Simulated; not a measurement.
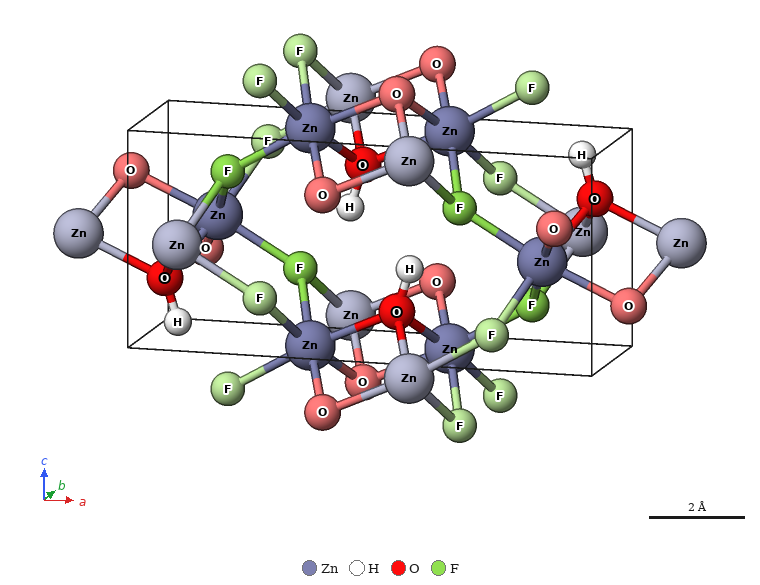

The structure (ball-and-stick view of the cell of the calculation, seen slightly off an axis; neighbours outside the cell are drawn fainter).

Run report: ZnHOF, field-gradient calculation

- system: ZnHOF (Pnma, 16 atoms in the cell)
- method: DFT, PBE, plane waves, PAW, no spin polarisation

### Input file
```yaml
crystal:
  lattice:
    - [10.228, 0.0, 0.0]
    - [0.0, 3.1125, 0.0]
    - [0.0, 0.0, 4.7165]
  atoms:
    - { symbol: Zn, position: [0.1282436425, 0.75, 0.5248567663] }
    - { symbol: Zn, position: [0.3717563575, 0.25, 0.0248567663] }
    - { symbol: Zn, position: [0.6282436425, 0.75, 0.9751432337] }
    - { symbol: Zn, position: [0.8717563575, 0.25, 0.4751432337] }
    - { symbol: H, position: [0.9140842281, 0.75, 0.9036416793] }
    - { symbol: H, position: [0.5859157719, 0.25, 0.4036416793] }
    - { symbol: H, position: [0.4140842281, 0.75, 0.5963583207] }
    - { symbol: H, position: [0.0859157719, 0.25, 0.0963583207] }
    - { symbol: O, position: [0.4418175347, 0.75, 0.795238732] }
    - { symbol: O, position: [0.0581824653, 0.25, 0.295238732] }
    - { symbol: O, position: [0.9418175347, 0.75, 0.704761268] }
    - { symbol: O, position: [0.5581824653, 0.25, 0.204761268] }
    - { symbol: F, position: [0.1935595854, 0.25, 0.8019524828] }
    - { symbol: F, position: [0.3064404146, 0.75, 0.3019524828] }
    - { symbol: F, position: [0.6935595854, 0.25, 0.6980475172] }
    - { symbol: F, position: [0.8064404146, 0.75, 0.1980475172] }
kpoints:
  mp_grid: { grid: [2, 7, 5] }
scf:
  occupations: { method: fermi_dirac, width: 0.3 }
hamiltonian:
  xc: pbe
  pseudopotentials: { kind: paw }
output:
  forces: true
  stress: true
  populations: true
  efg:
    quadrupole_moments_barn: { Zn: 0.122, H: 0.00285783, O: -0.02558 }
    contact_densities: true
```

Command:
```bash
dft run input.yaml --threads 1 --pin off --max-ram 2560MiB --backend cpu --events-out ev --progress --plain --runs-dir out
```

### Output
```
band count auto-derived: 72 (N_el = 104.0; filled up to band 52; 68 by the electrons, moments and atoms)
Engine: dft, aarch64-unknown-linux-gnu
Pseudopotentials: kind: paw
Pseudopotential: Zn, paw, valence charge 12, recommended cutoff 420 eV (normal), Zn.paw
Pseudopotential: H, paw, valence charge 1, recommended cutoff 420 eV (normal), H.paw
Pseudopotential: O, paw, valence charge 6, recommended cutoff 420 eV (normal), O.paw
Pseudopotential: F, paw, valence charge 7, recommended cutoff 420 eV (normal), F.paw
Functional definition: PBE
  parameter kappa = 0.804
  parameter beta = 0.06672455060314922
  exchange = pbe_x(kappa = kappa, mu = beta*pi^2/3)
  correlation = pbe_c(beta = beta)
Crystal: 16 atoms, lattice volume = 150.148 Å³
Basis set: ecut = 420 eV, 2935 PW (Γ), exchange–correlation on 144×48×64 points (8 copies of the dense FFT grid, shifted against one another)
Bands: 72, of which v1, the nominal top of the filled ones, is band 52 counted from 1 (51 counted from 0)
Symmetry: 8 space group operations
Space group: Pnma (ITA 62), of the structure as read, at distance tolerance 5.3e-5 Å
k-points: 24 of 70
Non-local potential: Zn, projectors of the file, l = 0: 2, l = 1: 2, l = 2: 3, l = 3: 1
Non-local potential: H, projectors of the file, l = 0: 2, l = 1: 1
Non-local potential: O, projectors of the file, l = 0: 2, l = 1: 2, l = 2: 1
Non-local potential: F, projectors of the file, l = 0: 2, l = 1: 2, l = 2: 1
PAW form: soft (Blöchl's): semilocal exchange-correlation on the pseudo side does not see the compensation charge
PAW one-centre angular grid: Zn, 590 points (default); XC on 64 Gauss nodes
PAW one-centre angular grid: H, 110 points (default); XC on 64 Gauss nodes
PAW one-centre angular grid: O, 110 points (default); XC on 64 Gauss nodes
PAW one-centre angular grid: F, 110 points (default); XC on 64 Gauss nodes
Initial density: superposition of atomic densities (neutral atoms: chi_scale 0, normalization atom), corrected by the library's trained network
Initial wavefunctions: pseudopotential atomic-orbital guess
Functional: x = pbe(κ = 0.804, μ = 0.2195149727645171), c = pbe(β = 0.06672455060314922)
SCF iter   1: F=—  HF=-18847.338881 eV  |F-HF|=—  |Δ(HF+E_count)|=         —  Δρ=2.43e-3  dr2=8.59e-3  ethr=1.77e-3  ⟨swp⟩=7.0  Hψ=7555  notcnv=0  defer=9
preconditioner: auto → Resta (q_TF=auto, 2.566 Å⁻¹)  ε∞=4.4  [insulator: Δε(μ)=2.763 eV  Ē_g=16.747 eV  σ=0.300 eV  W_gap=0.94  n_scr=44 (ndim 8)  ℏωp=30.9 eV  f_vac=0.079  D(μ)=0.02/eV (n_scr^D=0)  ε∞_Penn≈4.4]
SCF iter   2: F=—  HF=-18847.336157 eV  |F-HF|=—  |Δ(HF+E_count)|=   2.72e-3  Δρ=1.15e-3  dr2=1.58e-3  ethr=8.26e-6  ⟨swp⟩=2.1  Hψ=3139  notcnv=0  defer=9
SCF iter   3: F=—  HF=-18847.334828 eV  |F-HF|=—  |Δ(HF+E_count)|=   1.33e-3  Δρ=4.94e-4  dr2=5.00e-4  ethr=1.52e-6  ⟨swp⟩=2.1  Hψ=2596  notcnv=0  defer=9
SCF iter   4: F=—  HF=-18847.334703 eV  |F-HF|=—  |Δ(HF+E_count)|=   1.26e-4  Δρ=1.54e-4  dr2=3.99e-5  ethr=4.81e-7  ⟨swp⟩=2.1  Hψ=2647  notcnv=0  defer=9
SCF iter   5: F=—  HF=-18847.334503 eV  |F-HF|=—  |Δ(HF+E_count)|=   1.99e-4  Δρ=8.70e-5  dr2=9.44e-6  ethr=3.84e-8  ⟨swp⟩=2.0  Hψ=2601  notcnv=0  defer=9
SCF iter   6: F=—  HF=-18847.334502 eV  |F-HF|=—  |Δ(HF+E_count)|=   1.07e-6  Δρ=2.99e-5  dr2=1.49e-6  ethr=9.08e-9  ⟨swp⟩=2.0  Hψ=2618  notcnv=0  defer=9
SCF iter   7: F=—  HF=-18847.334503 eV  |F-HF|=—  |Δ(HF+E_count)|=   4.39e-7  Δρ=1.03e-5  dr2=1.47e-7  ethr=1.43e-9  ⟨swp⟩=2.0  Hψ=2643  notcnv=0  defer=9
SCF iter   8: F=-18847.334503 eV  HF=-18847.334503 eV  |F-HF|=3.15e-9  |Δ(HF+E_count)|=   1.78e-7  Δρ=4.55e-6  dr2=2.44e-8  ethr=9.62e-11  ⟨swp⟩=8.9  Hψ=7638  notcnv=0
SCF 1 converged in 8 iterations: F = -18847.334503 eV  dr2 = 2.44e-8
  greatest PAW one-centre occupation: 0.994 electrons in one spin orbital (limit 2), on the Zn atom at site 2 (counted from 0), in its partial waves of l = 2
SCF converged after 8 iterations
Free energy (F): -18847.334503 eV
Harris-Foulkes:  -18847.334503 eV  (|F-HF|=3.15e-9)
Internal energy: -18847.321981 eV  (E = F + TS)
E sigma→0 (E₀):  -18847.328242 eV
Entropy (-TS):   -0.012522 eV (-0.783 meV/atom)
Fermi energy:    6.588618 eV
--- Per-component energies (eV) ---
  E_band       = -157.167985
  E_kinetic    = 2109.206976
  E_local      = -11188.821035  (includes V_loc(G=0)·N_el)
  E_nonlocal   = 2986.888824
  E_hartree    = 4510.374572
  E_xc         = -1191.083885
  E_vxc        = -1030.328666  (∫ρ·V_xc dr)
  E_paw        = -8782.756301  (= ΣΔE_a)
  E_vpaw       = -2054.869789  (= ΣTr[D̂ρ^β])
  E_aug_tail   = 0.012048  (compensation charges beyond the density's cutoff)
  E_ewald      = -7291.143180
  E_smearing   = -0.012522  (= −TS)
  E_closure    = 0.000000  (closes the sum)
  Σ components = -18847.334503   (vs F -18847.334503, Δ=0.00e0)
--- Forces (eV/Å), atoms counted from 1 ---
  atom   1  Zn     0.00793374     0.00000000     0.00097914
  atom   2  Zn    -0.00793374     0.00000000     0.00097914
  atom   3  Zn     0.00793374     0.00000000    -0.00097914
  atom   4  Zn    -0.00793374     0.00000000    -0.00097914
  atom   5  H     -0.00926108     0.00000000    -0.00941765
  atom   6  H      0.00926108     0.00000000    -0.00941765
  atom   7  H     -0.00926108     0.00000000     0.00941765
  atom   8  H      0.00926108     0.00000000     0.00941765
  atom   9  O      0.01974286     0.00000000    -0.00633915
  atom  10  O     -0.01974286     0.00000000    -0.00633915
  atom  11  O      0.01974286     0.00000000     0.00633915
  atom  12  O     -0.01974286     0.00000000     0.00633915
  atom  13  F      0.00010228     0.00000000    -0.00789274
  atom  14  F     -0.00010228     0.00000000    -0.00789274
  atom  15  F      0.00010228     0.00000000     0.00789274
  atom  16  F     -0.00010228     0.00000000     0.00789274
  max |Σ_I F_I| component: 3.51e-18 eV/Å
--- Stress (GPa, compression-positive) ---
        5.457996       0.000000       0.000000
        0.000000       5.738189       0.000000
        0.000000       0.000000       3.085784
  P = ⅓ Tr σ = 4.7607 GPa (47.607 kbar)
--- PAW observables at the nuclei: V_zz in 10²¹ V/m², potentials from the cell's mean, atoms counted from 1 ---
  atom   1  Zn V_zz =    -2.481336   η = 0.1823   by run symmetry: allowed   C_q = -7.3198 MHz
            electrostatic potential = -3942.307959 V   contact ρ = 166580.056837 e/Å³
  atom   2  Zn V_zz =    -2.481336   η = 0.1823   by run symmetry: allowed   C_q = -7.3198 MHz
            electrostatic potential = -3942.307959 V   contact ρ = 166580.056837 e/Å³
  atom   3  Zn V_zz =    -2.481336   η = 0.1823   by run symmetry: allowed   C_q = -7.3198 MHz
            electrostatic potential = -3942.307959 V   contact ρ = 166580.056837 e/Å³
  atom   4  Zn V_zz =    -2.481336   η = 0.1823   by run symmetry: allowed   C_q = -7.3198 MHz
            electrostatic potential = -3942.307959 V   contact ρ = 166580.056837 e/Å³
  atom   5  H  V_zz =    +3.682608   η = 0.0022   by run symmetry: allowed   C_q = +0.2545 MHz
            electrostatic potential = -39.214990 V   contact ρ = 2.919678 e/Å³
  atom   6  H  V_zz =    +3.682608   η = 0.0022   by run symmetry: allowed   C_q = +0.2545 MHz
            electrostatic potential = -39.214990 V   contact ρ = 2.919678 e/Å³
  atom   7  H  V_zz =    +3.682608   η = 0.0022   by run symmetry: allowed   C_q = +0.2545 MHz
            electrostatic potential = -39.214990 V   contact ρ = 2.919678 e/Å³
  atom   8  H  V_zz =    +3.682608   η = 0.0022   by run symmetry: allowed   C_q = +0.2545 MHz
            electrostatic potential = -39.214990 V   contact ρ = 2.919678 e/Å³
  atom   9  O  V_zz =    +9.710310   η = 0.0276   by run symmetry: allowed   C_q = -6.0060 MHz
            electrostatic potential = -621.116569 V   contact ρ = 2155.145548 e/Å³
  atom  10  O  V_zz =    +9.710310   η = 0.0276   by run symmetry: allowed   C_q = -6.0060 MHz
            electrostatic potential = -621.116569 V   contact ρ = 2155.145548 e/Å³
  atom  11  O  V_zz =    +9.710310   η = 0.0276   by run symmetry: allowed   C_q = -6.0060 MHz
            electrostatic potential = -621.116569 V   contact ρ = 2155.145548 e/Å³
  atom  12  O  V_zz =    +9.710310   η = 0.0276   by run symmetry: allowed   C_q = -6.0060 MHz
            electrostatic potential = -621.116569 V   contact ρ = 2155.145548 e/Å³
  atom  13  F  V_zz =    -4.530845   η = 0.6471   by run symmetry: allowed
            electrostatic potential = -737.485186 V   contact ρ = 3128.019167 e/Å³
  atom  14  F  V_zz =    -4.530845   η = 0.6471   by run symmetry: allowed
            electrostatic potential = -737.485186 V   contact ρ = 3128.019167 e/Å³
  atom  15  F  V_zz =    -4.530845   η = 0.6471   by run symmetry: allowed
            electrostatic potential = -737.485186 V   contact ρ = 3128.019167 e/Å³
  atom  16  F  V_zz =    -4.530845   η = 0.6471   by run symmetry: allowed
            electrostatic potential = -737.485186 V   contact ρ = 3128.019167 e/Å³
--- Band table (eV; the first three rows and the last of 24) ---
  k-point 0: bands = ["-17.6389", "-17.6071", "-17.3331", "-17.3185", "-13.7745", "-13.6990", "-13.1937", "-13.1599", "-2.9779", "-2.6353", "-1.7569", "-1.5973", "-1.0563", "-0.6520", "-0.3219", "-0.2764", "-0.2439", "-0.2301", "-0.1890", "-0.0617", "0.0781", "0.2482", "0.3270", "0.3705", "0.5549", "0.7167", "0.7637", "0.8010", "0.8204", "0.8981", "0.9254", "0.9412", "0.9971", "1.0073", "1.3633", "1.7910", "1.8168", "1.8547", "1.9345", "2.1236", "2.2124", "2.2315", "2.2758", "2.3328", "2.8479", "3.1144", "3.4151", "4.1782", "4.2079", "4.3735", "4.6350", "4.7059", "7.4402", "9.7625", "10.1621", "12.1821", "12.9293", "13.5692", "14.3661", "14.5087", "15.1860", "15.7072", "15.7238", "16.2491", "16.9751", "17.2401", "17.5560", "17.6401", "18.5202", "19.5022", "19.8187", "19.8892"]
  k-point 1: bands = ["-17.6038", "-17.5767", "-17.3543", "-17.3435", "-13.7460", "-13.6803", "-13.2447", "-13.2187", "-2.8095", "-2.5624", "-1.7031", "-1.6515", "-1.0803", "-0.7530", "-0.4965", "-0.3324", "-0.3045", "-0.2485", "-0.2153", "0.0221", "0.0400", "0.2167", "0.4456", "0.5277", "0.5741", "0.6488", "0.7062", "0.7821", "0.8449", "0.8551", "0.9225", "0.9404", "1.0260", "1.0794", "1.4897", "1.5720", "1.6462", "1.9161", "1.9676", "2.0849", "2.0898", "2.2202", "2.3844", "2.4112", "2.9144", "3.0305", "3.7097", "4.1870", "4.1952", "4.3502", "4.5878", "4.6520", "8.0001", "9.9681", "10.4001", "11.8256", "12.4076", "13.1433", "13.9463", "14.1355", "14.9897", "15.4475", "16.3093", "16.6326", "17.1360", "17.1477", "17.7474", "17.8279", "18.8140", "19.1505", "19.7797", "19.9917"]
  k-point 2: bands = ["-17.5159", "-17.5003", "-17.4180", "-17.4127", "-13.6725", "-13.6423", "-13.3411", "-13.3344", "-2.5108", "-2.4382", "-1.6939", "-1.6432", "-1.0234", "-0.9475", "-0.6766", "-0.3475", "-0.3403", "-0.2639", "-0.2563", "-0.1471", "0.1896", "0.2215", "0.4593", "0.4691", "0.5788", "0.5949", "0.6129", "0.6532", "0.7829", "0.8794", "0.8845", "0.9103", "1.1206", "1.2376", "1.3753", "1.4530", "1.7476", "1.9539", "1.9675", "2.0576", "2.1492", "2.1810", "2.4322", "2.4615", "2.9787", "3.1596", "4.0185", "4.1553", "4.2296", "4.2958", "4.5170", "4.5457", "9.2255", "10.4512", "10.5796", "11.3852", "11.6411", "12.6004", "12.8618", "13.0083", "15.9345", "15.9517", "16.3965", "16.3969", "17.1490", "17.3056", "17.5811", "18.0388", "19.0242", "19.2470", "19.5209", "19.7854"]
  k-point 23: bands = ["-17.3586", "-17.3586", "-17.3378", "-17.3378", "-13.3244", "-13.3244", "-13.2487", "-13.2487", "-2.0512", "-2.0512", "-1.8400", "-1.8400", "-0.7040", "-0.7040", "-0.6331", "-0.6331", "-0.4504", "-0.4504", "-0.3943", "-0.3943", "0.2280", "0.2280", "0.3360", "0.3360", "0.5451", "0.5451", "0.6391", "0.6391", "0.9086", "0.9086", "0.9443", "0.9443", "1.1265", "1.1265", "1.2113", "1.2113", "1.3699", "1.3699", "1.4911", "1.4911", "1.8898", "1.8898", "2.0531", "2.0531", "2.7952", "2.7952", "3.0773", "3.0773", "3.9568", "3.9568", "4.0357", "4.0357", "11.7406", "11.7406", "12.1005", "12.1005", "13.6313", "13.6313", "14.2068", "14.2068", "15.4634", "15.4634", "15.9227", "15.9227", "16.5906", "16.5906", "17.0943", "17.0943", "17.6408", "17.6408", "17.8718", "17.8718"]
--- Löwdin populations: 16 sites ---
  site symbol       q [e]
     0     Zn     10.5129
     1     Zn     10.5129
     2     Zn     10.5129
     3     Zn     10.5129
     4      H      0.6177
     5      H      0.6177
     6      H      0.6177
     7      H      0.6177
     8      O      7.0076
     9      O      7.0076
    10      O      7.0076
    11      O      7.0076
    12      F      7.6837
    13      F      7.6837
    14      F      7.6837
    15      F      7.6837
  spilling = 0.006848 (of n_electrons = 104.000000)
```

### File populations.tsv
```
# site	symbol	l	j	q
# orbitals = lowdin
# n_electrons = 104.000000
# spilling = 0.006848
0	Zn	0_4S	-	0.524095
0	Zn	2_3D	-	9.988792
1	Zn	0_4S	-	0.524095
1	Zn	2_3D	-	9.988792
2	Zn	0_4S	-	0.524095
2	Zn	2_3D	-	9.988792
3	Zn	0_4S	-	0.524095
3	Zn	2_3D	-	9.988792
4	H	0_1S	-	0.617749
5	H	0_1S	-	0.617749
6	H	0_1S	-	0.617749
7	H	0_1S	-	0.617749
8	O	0_2S	-	1.730245
8	O	1_2P	-	5.277371
9	O	0_2S	-	1.730245
9	O	1_2P	-	5.277371
10	O	0_2S	-	1.730245
10	O	1_2P	-	5.277371
11	O	0_2S	-	1.730245
11	O	1_2P	-	5.277371
12	F	0_2S	-	1.946155
12	F	1_2P	-	5.737551
13	F	0_2S	-	1.946155
13	F	1_2P	-	5.737551
14	F	0_2S	-	1.946155
14	F	1_2P	-	5.737551
15	F	0_2S	-	1.946155
15	F	1_2P	-	5.737551
```

### Results in brief

| quantity | value |
| --- | --- |
| outcome | converged |
| space group (tolerance 0.01 Å) | Pnma (62) |
| electrons treated | 104 |
| free energy | −18847.3345 eV |
| Fermi energy | 6.589 eV |
| pressure | 4.76 GPa |
| field gradient V_zz (10²¹ V/m²) | Zn −2.48, Zn −2.48, Zn −2.48, Zn −2.48, H 3.68, H 3.68, H 3.68, H 3.68 (the first 8 of 16 sites) |
| largest force (length of the vector) | 0.021 eV/Å |
| hardware | 1 thread of Arm Neoverse V2, 24 GiB of memory available, shared host |
| wall time | 21 s |
| peak memory | 0.54 GiB |

Settings chosen away from the usual ones: scf.occupations.method = "fermi_dirac", scf.occupations.width = 0.3. These settings are looser than, or depart from, a standard set-up, so the numbers are not reference values for this system. The source structure is a doubtful database entry.
